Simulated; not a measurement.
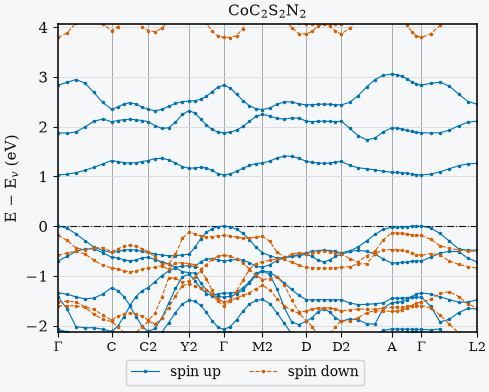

Band structure. Energies are counted from the top of the valence band. The path runs straight from each named point to the next. The path has few k points, so lines between them are rough.

Calculation on CoC₂S₂N₂, space group C2/m (No. 12), 7 atoms in the cell.

DFT with r2SCAN, PAW plane waves, spin-polarised, 5×5×3 k mesh, 500 eV cutoff, Fermi-Dirac smearing of 0.1 eV.

> Metal, semiconductor or insulator, and what is the gap?

The bands leave a gap. The gap along this path is 1.03 eV and direct: both edges lie at Γ. The top filled level has spin up and the bottom empty one spin up.

Gaps of Fe, Co and Ni magnets come out somewhat low on these PAW datasets.

Cost: the run behind this (7 atoms in its input) needed 2.7 min on one thread (processor not recorded). The program was a development build.
